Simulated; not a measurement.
C$_{3}$H$_{12}$AlP: single-point calculation

C$_{3}$H$_{12}$AlP, computed with RKS B97/STO-3G.

The geometry comes from this level: r2SCAN-D4/def2-SVP. Figures and captions count atoms from 1; the log counts them from 0 in places.

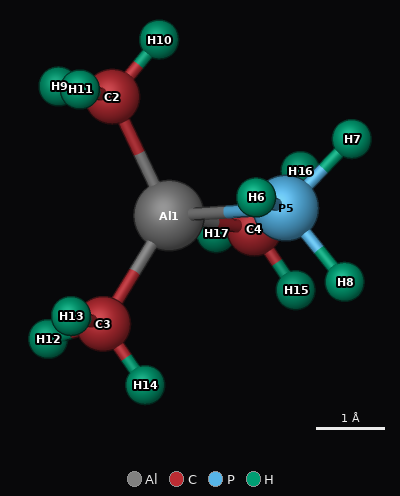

Figure 1. The structure as given in the input (ball-and-stick view, seen at a tilt; atoms are numbered from 1 in the order of the input). Sticks mark near contacts.

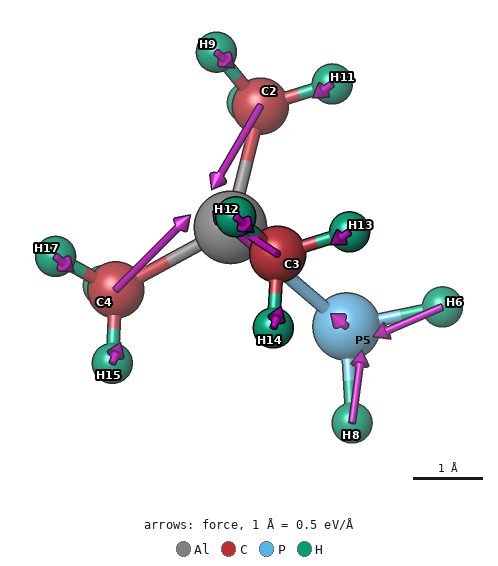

Figure 2. Forces on the atoms as pink arrows (ball-and-stick view, seen at a tilt; atoms are numbered from 1 in the order of the input). The largest act on C4 (0.87 eV/Å); C2, C3 (0.86 eV/Å); H8 (0.58 eV/Å); H6 (0.57 eV/Å), among others. The geometry is not a stationary point of this energy.

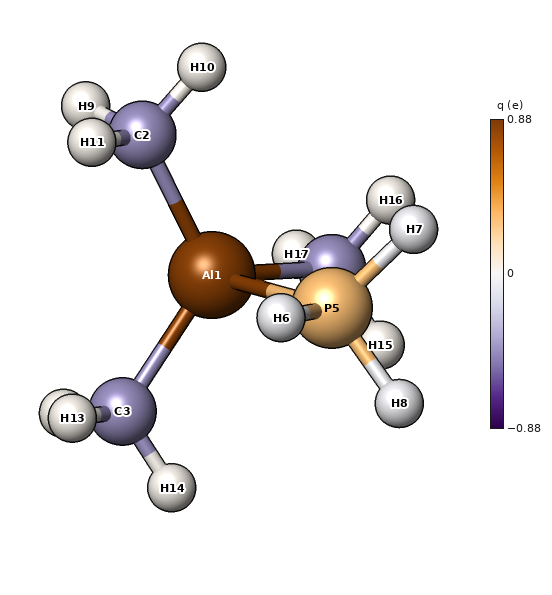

Figure 3. Mulliken charges, as the colour of each atom (ball-and-stick view, seen at a tilt; atoms are numbered from 1 in the order of the input). By element: Al +0.84, C −0.44, P +0.31 and H −0.04 to +0.03 e.

These pictures come from the run below.

Input file:
```yaml
crystal:
  periodic: [false, false, false]
  atoms:
    - {symbol: Al, position_ang: [0.000775, 0.003845, -0.490195]}
    - {symbol: C, position_ang: [1.961686, 0.000467, -0.768266]}
    - {symbol: C, position_ang: [-0.976616, 1.705735, -0.757044]}
    - {symbol: C, position_ang: [-0.983759, -1.690216, -0.780163]}
    - {symbol: P, position_ang: [-0.000737, -0.014244, 2.095752]}
    - {symbol: H, position_ang: [0.631377, 1.040614, 2.807588]}
    - {symbol: H, position_ang: [0.599844, -1.096988, 2.792432]}
    - {symbol: H, position_ang: [-1.235947, -0.001000, 2.798445]}
    - {symbol: H, position_ang: [2.181491, 0.007316, -1.852610]}
    - {symbol: H, position_ang: [2.466121, -0.894131, -0.362293]}
    - {symbol: H, position_ang: [2.470757, 0.886919, -0.350163]}
    - {symbol: H, position_ang: [-1.083177, 1.905010, -1.840172]}
    - {symbol: H, position_ang: [-0.459896, 2.586215, -0.336025]}
    - {symbol: H, position_ang: [-2.002558, 1.695806, -0.348147]}
    - {symbol: H, position_ang: [-2.008589, -1.684631, -0.368919]}
    - {symbol: H, position_ang: [-0.467800, -2.578328, -0.374210]}
    - {symbol: H, position_ang: [-1.092980, -1.872379, -1.866029]}
basis:
  gaussian: {orbitals: STO-3G}
hamiltonian: {xc: {name: B97}}
scf: {omitted_lower_state_checks: [starts]}
output: {forces: true}
```

Launched with:
```bash
dft run in.yaml --threads 4 --pin off --events-out ev --progress --plain --max-ram 8704MiB
```

Log:
```
Functional definition: B97
  name "B97"
  cite "Becke, J. Chem. Phys. 107, 8554 (1997) doi:10.1063/1.475007"
  parameter cx = 0.1943
  parameter cx0 = 0.8094
  parameter cx1 = 0.5073
  parameter cx2 = 0.7481
  parameter css0 = 0.1737
  parameter css1 = 2.3487
  parameter css2 = -2.4868
  parameter cos0 = 0.9454
  parameter cos1 = 0.7471
  parameter cos2 = -4.5961
  exchange = spin_sum(e_x_unif_s*poly(b97_u_x, cx0, cx1, cx2)) + cx*exact_x
  correlation = spin_sum(e_c_pw_same_spin*poly(b97_u_same, css0, css1, css2))
      + integral(e_c_pw_opposite_spin*poly(b97_u_opposite, cos0, cos1, cos2))
these checks for a lower state are left out or cut short: starts
562 factors; integrals over basis functions are off by at most 7.8e-5 eV
mean field evaluation 1: about -18966.9641 eV, gradient 2.4e1 eV
mean field evaluation 2: about -18967.4701 eV, gradient 2.0e1 eV
mean field evaluation 4: about -18968.7033 eV, gradient 3.1e-1 eV
mean field evaluation 8: about -18968.6121 eV, gradient 4.4e-4 eV
mean field -18968.61212838 eV, -697.0836383311 hartree, gradient 3.6e-5 eV, S^2 0.000000; 0 other end points of the search recorded, 0 dependent functions left out
the calculation of the forces begins
reference -18968.61214940 eV, -697.0836391034 hartree; 29, 29 occupied and 16, 16 virtual orbitals, 562 factors
Total energy: -18968.61214940 eV, -697.0836391034 hartree
Atom 0 at     0.000775     0.003845    -0.490195 Å, force    -0.003908    -0.005890     0.443950 eV/Å
Atom 1 at     1.961686     0.000467    -0.768266 Å, force    -0.847895     0.007782    -0.144630 eV/Å
Atom 2 at    -0.976616     1.705735    -0.757044 Å, force     0.418818    -0.740435    -0.150908 eV/Å
Atom 3 at    -0.983759    -1.690216    -0.780163 Å, force     0.435147     0.736379    -0.144176 eV/Å
Atom 4 at    -0.000737    -0.014244     2.095752 Å, force    -0.007866     0.006314    -0.188766 eV/Å
Atom 5 at     0.631377     1.040614     2.807588 Å, force    -0.282242    -0.471677    -0.149802 eV/Å
Atom 6 at     0.599844    -1.096988     2.792432 Å, force    -0.265589     0.477628    -0.140478 eV/Å
Atom 7 at    -1.235947    -0.001000     2.798445 Å, force     0.556623    -0.007372    -0.149111 eV/Å
Atom 8 at     2.181491     0.007316    -1.852610 Å, force    -0.003738    -0.001694     0.212917 eV/Å
Atom 9 at     2.466121    -0.894131    -0.362293 Å, force    -0.101092     0.166039    -0.001344 eV/Å
Atom 10 at     2.470757     0.886919    -0.350163 Å, force    -0.102610    -0.168224    -0.004808 eV/Å
Atom 11 at    -1.083177     1.905010    -1.840172 Å, force     0.001095    -0.004244     0.214421 eV/Å
Atom 12 at    -0.459896     2.586215    -0.336025 Å, force    -0.091899    -0.170587    -0.003652 eV/Å
Atom 13 at    -2.002558     1.695806    -0.348147 Å, force     0.198251    -0.001417    -0.004221 eV/Å
Atom 14 at    -2.008589    -1.684631    -0.368919 Å, force     0.192674     0.004532    -0.001337 eV/Å
Atom 15 at    -0.467800    -2.578328    -0.374210 Å, force    -0.095507     0.172844    -0.001984 eV/Å
Atom 16 at    -1.092980    -1.872379    -1.866029 Å, force    -0.000261     0.000020     0.213929 eV/Å
Dipole moment:    -0.000082    -0.005881     0.901393 e Å
Checks for a lower state left out: starts
```

Key numbers:

| quantity | value |
| --- | --- |
| outcome | converged |
| total energy | −18968.6121 eV |
| SCF solution under orbital rotations | stable |
| largest force (length of the vector) | 0.867 eV/Å |
| dipole moment | 4.33 D |
| hardware | 4 threads of Intel Xeon, 54 GiB of memory available, shared host |
| wall time | 1.2 s (CPU time 4.1 s) |
| peak memory | 0.2 GiB |
